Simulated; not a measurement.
# LiPH₂ (triplet): correlated methods under varied settings at scale of all distances = 1.732

Aim: run LiPH₂ (triplet) at one geometry under a spread of methods and options, and see what each costs and gives.

Computed with an electronic-structure code, Gaussian basis. Level: the settings change from run to run.

34 further runs of the same task are left out: 19 for a known fault of the program, 11 that didn't finish, 4 set aside as unsound or not needed. Runs told in other sessions of the task aren't counted.

## (1) What is computed

The geometry derives from a PBE0/def2-TZVP stationary point (not a proven minimum). All distances are scaled together.

4 atoms, charge 0, spin multiplicity 3.

Atoms are counted from 1 here; the program's logs count them from 0.

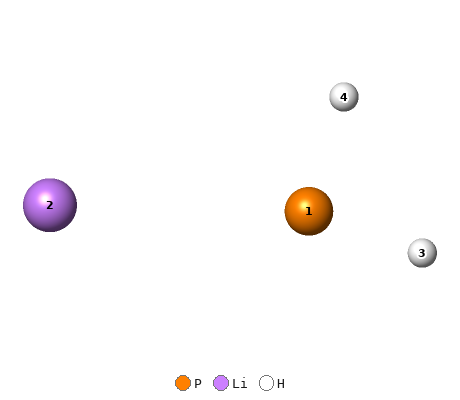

The structure; phosphorus orange, lithium purple, hydrogen white; atoms are numbered from 1 in the order of the file.

## (2) MP2 on UHF/def2-SVP

Input file in.yaml:

```yaml
crystal:
  periodic: [false, false, false]
  atoms:
    - {symbol: P, position_ang: [0.000000, 0.047311, 0.846872]}
    - {symbol: Li, position_ang: [0.000000, -0.001928, -4.464140]}
    - {symbol: H, position_ang: [0.000000, 0.873443, 3.181480]}
    - {symbol: H, position_ang: [0.000000, -2.314038, 1.535853]}
basis:
  gaussian: {orbitals: def2-SVP}
magnetization: {spin_polarized: true, initial_magnetization: 2}
correlation: {method: mp2, electrons: valence}
```

Launch:

```sh
> dft run in.yaml --threads 1 --pin off --events-out ev --progress --plain --max-ram 2393MiB
```

Log:

```text
Functional definition: HF
  name "HF"
  cite "Fock, Z. Phys. 61, 126 (1930) doi:10.1007/BF01340294"
  parent pbe
  exchange = exact_x
  correlation = 0
393 factors; integrals over basis functions are off by at most 4.0e-4 eV
mean field evaluation 1: about -9492.5669 eV, gradient 6.6e0 eV
mean field evaluation 2: about -9492.5834 eV, gradient 6.6e0 eV
mean field evaluation 4: about -9494.1651 eV, gradient 3.0e0 eV
mean field evaluation 8: about -9494.7909 eV, gradient 1.8e0 eV
mean field evaluation 16: about -9497.6040 eV, gradient 7.2e-2 eV
mean field evaluation 32: about -9497.6041 eV, gradient 2.5e-5 eV
mean field evaluation 64: about -9497.0053 eV, gradient 1.9e-6 eV
mean field evaluation 96: about -9496.9201 eV, gradient 3.6e-1 eV
mean field evaluation 128: about -9493.3680 eV, gradient 4.3e0 eV
mean field evaluation 160: about -9494.7657 eV, gradient 2.3e-3 eV
mean field -9497.60413147 eV, -349.0305141243 hartree, gradient 2.3e-6 eV, S^2 3.649555; 13 other end points of the search recorded, 0 dependent functions left out
5 core orbitals not correlated: weight in the atoms' cores, before any rotation towards them, 1.000 or more for the frozen orbitals, at most 0.000 for the correlated occupied ones
reference -9497.60413147 eV, -349.0305141243 hartree; 6, 4 occupied and 26, 28 virtual orbitals, 393 factors
second order -1.92560915 eV of doubles, -0.00000000 eV of singles
Total energy: -9499.52974062 eV, -349.1012789554 hartree
```

Run time: 0.39 s. Hardware: 1 thread of AMD EPYC 9B45, shared host.

From the report: ⟨S²⟩ of the determinant 3.650 (pure triplet: 2.00). The determinant of MP2 (⟨S²⟩ 3.65) is far from a pure spin state, so its energy mixes those of several spin states; that is harmless only where they are near-degenerate.

## (3) BCCD on ROHF/def2-mTZVP

Edit in.yaml of step 2 so:

```diff
@@ -8,4 +8,4 @@
 basis:
-  gaussian: {orbitals: def2-SVP}
-magnetization: {spin_polarized: true, initial_magnetization: 2}
-correlation: {method: mp2, electrons: valence}
+  gaussian: {orbitals: def2-mTZVP}
+magnetization: {spin_polarized: false, initial_magnetization: 2}
+correlation: {method: bccd, electrons: outside_noble_gas}
```

Same command.

Log, shortened:

```text
Functional definition: HF
  name "HF"
  cite "Fock, Z. Phys. 61, 126 (1930) doi:10.1007/BF01340294"
  parent pbe
[...]
348 factors; integrals over basis functions are off by at most 2.8e-4 eV
[...]
mean field -9497.85064987 eV, -349.0395735083 hartree, gradient 1.5e-6 eV, S^2 2.000000; 12 other end points of the search recorded, 0 dependent functions left out
[...]
determinant -9497.85064987 eV, -349.0395735083 hartree, with singles and doubles -9503.33508258 eV, -349.2411226930 hartree
determinant -9497.28056483 eV, -349.0186232697 hartree, with singles and doubles -9501.28165662 eV, -349.1656606806 hartree
determinant -9497.21895526 eV, -349.0163591596 hartree, with singles and doubles -9501.24894505 eV, -349.1644585528 hartree
determinant -9496.29400189 eV, -348.9823677501 hartree, with singles and doubles -9500.61228839 eV, -349.1410618520 hartree
[...]
determinant -9495.77691486 eV, -348.9633651522 hartree, with singles and doubles -9500.87327015 eV, -349.1506527549 hartree
determinant -9495.68624212 eV, -348.9600329906 hartree, with singles and doubles -9500.77580392 eV, -349.1470709370 hartree
determinant -9497.85064987 eV, -349.0395735083 hartree, with singles and doubles -9503.32263766 eV, -349.2406653505 hartree
unrestricted determinant -9500.85862013 eV, -349.1501143764 hartree, S^2 3.6578
6 core orbitals not correlated: weight in the atoms' cores, before any rotation towards them, 1.000 or more for the frozen orbitals, at most 0.000 for the correlated occupied ones
reference -9497.85064987 eV, -349.0395735083 hartree; 5, 3 occupied and 25, 27 virtual orbitals, 348 factors
second order -3.53140579 eV of doubles, -0.07008684 eV of singles
cycle   1  -5.52345659 eV  change   -5.1e-2 eV  update   5.9e-2
[...]
cycle  25  -5.52539087 eV  change    4.5e-6 eV  update   2.8e-6
Total energy: -9503.37604074 eV, -349.2426278775 hartree
```

Run time: 1.8 s. Hardware: 1 thread of AMD EPYC 9B45, shared host.

From the report: correlation -5.5254 eV; largest double amplitude 0.14.

## (4) MRCISD+Q(relaxed)(6,7)/6-31G

Edit in.yaml of step 3 so:

```diff
@@ -8,4 +8,5 @@
 basis:
-  gaussian: {orbitals: def2-mTZVP}
+  gaussian: {orbitals: 6-31G}
 magnetization: {spin_polarized: false, initial_magnetization: 2}
-correlation: {method: bccd, electrons: outside_noble_gas}
+correlation: {method: fic_mrcisd_q_relaxed, electrons: outside_noble_gas, active_space: {window: {electrons: 6, orbitals: 7}}}
+scf: {lower_state_search: off}
```

Launched as before.

Log, shortened:

```text
Functional definition: HF
  name "HF"
  cite "Fock, Z. Phys. 61, 126 (1930) doi:10.1007/BF01340294"
  parent pbe
[...]
330 factors; integrals over basis functions are off by at most 2.5e-4 eV
[...]
mean field -9497.04626701 eV, -349.0100129835 hartree, gradient 1.7e-6 eV, S^2 2.000000; 0 other end points of the search recorded, 0 dependent functions left out
reference -9497.04626701 eV, -349.0100129835 hartree; 11, 9 occupied and 15, 17 virtual orbitals, 330 factors
state -9500.84976255 eV, -349.1497888664 hartree
contracted CI cycle   1: correlation -0.00000000 eV, -0.0000000000 hartree, residual 4.53e0 eV
contracted CI cycle   2: correlation -0.52535074 eV, -0.0193062837 hartree, residual 9.05e-1 eV
contracted CI cycle   3: correlation -0.54687746 eV, -0.0200973758 hartree, residual 3.76e-1 eV
contracted CI cycle   4: correlation -0.55045572 eV, -0.0202288745 hartree, residual 1.75e-1 eV
contracted CI cycle   5: correlation -0.55121430 eV, -0.0202567518 hartree, residual 6.70e-2 eV
contracted CI cycle   6: correlation -0.55138644 eV, -0.0202630780 hartree, residual 3.50e-2 eV
contracted CI cycle   7: correlation -0.55143184 eV, -0.0202647463 hartree, residual 1.67e-2 eV
contracted CI cycle   8: correlation -0.55144186 eV, -0.0202651144 hartree, residual 1.09e-2 eV
contracted CI cycle   9: correlation -0.55144689 eV, -0.0202652995 hartree, residual 5.76e-3 eV
contracted CI cycle  10: correlation -0.55144813 eV, -0.0202653451 hartree, residual 2.68e-3 eV
contracted CI cycle  11: correlation -0.55144839 eV, -0.0202653544 hartree, residual 1.42e-3 eV
contracted CI cycle  12: correlation -0.55144848 eV, -0.0202653578 hartree, residual 9.06e-4 eV
state -9500.84976255 eV, -349.1497888664 hartree; corrected -9501.41022312 eV, -349.1703854124 hartree
Total energy: -9501.41022312 eV, -349.1703854124 hartree
Checks for a lower state left out: stability, starts, cluster_reference, orbital_swaps, neighbouring_geometries, increment
```

Wall time 0.99 s (1 thread of AMD EPYC 9B45, shared host).

From the report: 600 determinants; active occupations 1.63, 1.62, 1.00, 1.00, 0.38, 0.37, 0.00.

## (5) BCCD on ROHF/6-31G*

Input file in.yaml:

```yaml
crystal:
  periodic: [false, false, false]
  atoms:
    - {symbol: P, position_ang: [0.000000, 0.047311, 0.846872]}
    - {symbol: Li, position_ang: [0.000000, -0.001928, -4.464140]}
    - {symbol: H, position_ang: [0.000000, 0.873443, 3.181480]}
    - {symbol: H, position_ang: [0.000000, -2.314038, 1.535853]}
basis:
  gaussian: {orbitals: "6-31G*", fitting: {mean_field: def2-universal-jkfit}}
magnetization: {spin_polarized: false, initial_magnetization: 2}
correlation: {method: bccd, electrons: outside_noble_gas}
scf: {lower_state_search: full}
```

Launched as before.

Log, shortened:

```text
Functional definition: HF
  name "HF"
  cite "Fock, Z. Phys. 61, 126 (1930) doi:10.1007/BF01340294"
  parent pbe
[...]
215 factors; integrals over basis functions are off by at most 3.0e-1 eV
[...]
mean field -9497.18847670 eV, -349.0152390932 hartree, gradient 2.3e-6 eV, S^2 2.000000; 21 other end points of the search recorded, 0 dependent functions left out
[...]
determinant -9497.18847670 eV, -349.0152390932 hartree, with singles and doubles -9502.64294278 eV, -349.2156870245 hartree
determinant -9496.60923703 eV, -348.9939524280 hartree, with singles and doubles -9500.57358215 eV, -349.1396394240 hartree
determinant -9496.54286697 eV, -348.9915133733 hartree, with singles and doubles -9500.53910024 eV, -349.1383722373 hartree
determinant -9496.26886489 eV, -348.9814439825 hartree, with singles and doubles -9500.35350373 eV, -349.1315516911 hartree
[...]
determinant -9494.24402667 eV, -348.9070325503 hartree, with singles and doubles -9498.26912266 eV, -349.0549520997 hartree
determinant -9494.24022009 eV, -348.9068926613 hartree, with singles and doubles -9498.28936956 eV, -349.0556961596 hartree
determinant -9497.18847670 eV, -349.0152390932 hartree, with singles and doubles -9502.64437459 eV, -349.2157396426 hartree
unrestricted determinant -9500.22943032 eV, -349.1269920775 hartree, S^2 3.6560
6 core orbitals not correlated: weight in the atoms' cores, before any rotation towards them, 1.000 or more for the frozen orbitals, at most 0.000 for the correlated occupied ones
reference -9497.18847670 eV, -349.0152390932 hartree; 5, 3 occupied and 27, 29 virtual orbitals, 215 factors
second order -3.45849031 eV of doubles, -0.07043805 eV of singles
cycle   1  -5.50799830 eV  change   -5.2e-2 eV  update   5.7e-2
[...]
cycle  25  -5.49303170 eV  change    2.8e-6 eV  update   2.4e-6
Total energy: -9502.68150841 eV, -349.2171042850 hartree
```

Run time: 1.8 s. Hardware: 1 thread of AMD EPYC 9B45, shared host.

From the report: correlation -5.4930 eV; largest double amplitude 0.16.

## (6) CCSD(T) on UHF/cc-pVDZ

Input file in.yaml:

```yaml
crystal:
  periodic: [false, false, false]
  atoms:
    - {symbol: P, position_ang: [0.000000, 0.047311, 0.846872]}
    - {symbol: Li, position_ang: [0.000000, -0.001928, -4.464140]}
    - {symbol: H, position_ang: [0.000000, 0.873443, 3.181480]}
    - {symbol: H, position_ang: [0.000000, -2.314038, 1.535853]}
basis:
  gaussian: {orbitals: cc-pVDZ}
magnetization: {spin_polarized: true, initial_magnetization: 2}
correlation: {method: ccsd_t, electrons: all}
```

Same command.

Log, shortened:

```text
Functional definition: HF
  name "HF"
  cite "Fock, Z. Phys. 61, 126 (1930) doi:10.1007/BF01340294"
  parent pbe
[...]
410 factors; integrals over basis functions are off by at most 9.2e-4 eV
[...]
mean field -9500.83529025 eV, -349.1492570194 hartree, gradient 3.2e-6 eV, S^2 3.649009; 31 other end points of the search recorded, 0 dependent functions left out
determinant -9500.83529025 eV, -349.1492570194 hartree, with singles and doubles -9503.69627140 eV, -349.2543961372 hartree
determinant -9500.26535056 eV, -349.1283121221 hartree, with singles and doubles -9502.91172298 eV, -349.2255645145 hartree
determinant -9500.23605186 eV, -349.1272354145 hartree, with singles and doubles -9502.86650301 eV, -349.2239027112 hartree
determinant -9500.18399161 eV, -349.1253222355 hartree, with singles and doubles -9503.23255399 eV, -349.2373548368 hartree
[...]
determinant -9500.17443366 eV, -349.1249709874 hartree, with singles and doubles -9503.54084663 eV, -349.2486843824 hartree
determinant -9499.41142263 eV, -349.0969308493 hartree, with singles and doubles -9503.64345981 eV, -349.2524553470 hartree
determinant -9499.37602697 eV, -349.0956300828 hartree, with singles and doubles -9503.63782768 eV, -349.2522483701 hartree
determinant -9498.02373219 eV, -349.0459341664 hartree, with singles and doubles -9503.64979088 eV, -349.2526880097 hartree
reference -9500.83529025 eV, -349.1492570194 hartree; 11, 9 occupied and 31, 33 virtual orbitals, 410 factors
second order -2.10025023 eV of doubles, -0.00000000 eV of singles
cycle   1  -2.92088104 eV  change    4.3e-6 eV  update   6.6e-6
[...]
cycle   4  -2.92083916 eV  change    1.6e-5 eV  update   3.5e-6
perturbative correction -0.13450224 eV, -0.0049428660 hartree
WARN: the results are in doubt because among natural orbitals full CI differs from the method by -0.080 eV
Total energy: -9503.89063165 eV, -349.2615387447 hartree
In doubt: among natural orbitals full CI differs from the method by -0.080 eV
```

Run time: 9 s. Hardware: 1 thread of AMD EPYC 9B45, shared host.

From the report: ⟨S²⟩ of the determinant 3.649 (pure triplet: 2.00); correlation -3.0553 eV; T1 0.040; largest double amplitude 0.11. The determinant of CCSD(T) (⟨S²⟩ 3.65) is far from a pure spin state, so its energy mixes those of several spin states; high orders of coupled cluster remove much of that, low ones don't. The program marks this result as in doubt; its last lines say why.

## (7) The runs in one table

Where basis and cores are those of an earlier FCI/6-31G run (-9501.4093 eV), and the records show the same count of frozen orbitals and kind of state, the miss against it is given; a blank cell means that this couldn't be shown. † marks a result that the program doubts.

```tsv
level	correlated	functions	energy (eV)	from FCI (meV)	time
MP2 on UHF/def2-SVP	valence	37	-9499.5297		0.39 s
BCCD on ROHF/def2-mTZVP	outside noble gas	36	-9503.3760		1.8 s
MRCISD+Q(relaxed)(6,7)/6-31G	outside noble gas	26	-9501.4102	-0.9	0.99 s
BCCD on ROHF/6-31G*	outside noble gas	38	-9502.6815		1.8 s
CCSD(T) on UHF/cc-pVDZ †	all	42	-9503.8906		9 s
```

## (8) Outcome

| quantity | value |
| --- | --- |
| runs | 5 |
| quickest | MP2 on UHF/def2-SVP, 0.39 s |
| slowest | CCSD(T) on UHF/cc-pVDZ †, 9 s |

What this shows: Total energies in different bases, with other cores or another treatment of relativity can't be set against each other. CCSD(T) on UHF/cc-pVDZ † took 23 times as long as MP2 on UHF/def2-SVP; the jobs differ in more than the method.
